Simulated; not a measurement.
# BaAlGeH seen along its three axes

BaAlGeH in the trigonal space group P3m1; a = 4.329 Å and c = 5.092 Å. This is the relaxed structure, by PBEsol.

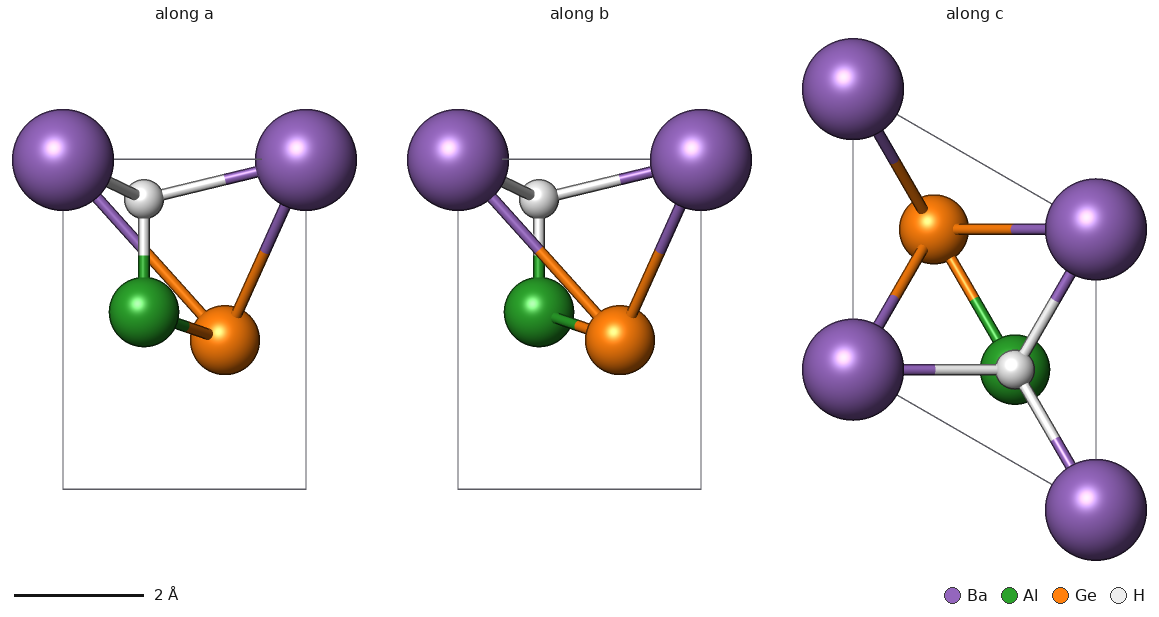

Down c the outline of the cell is a rhombus with angles of 60° and 120°, 4.33 Å on a side. The other two views show the cell's height c = 5.09 Å.

Atoms that lie behind one another merge in such a view: the 7 balls drawn show at 5 places down a, 5 places down b and 6 places down c.

The run (cell relaxation, PBEsol, BaAlGeH, 4 atoms, k-mesh 9×9×6, cutoff 420 eV) took 33 s on 4 threads of Arm Neoverse N1, shared host.
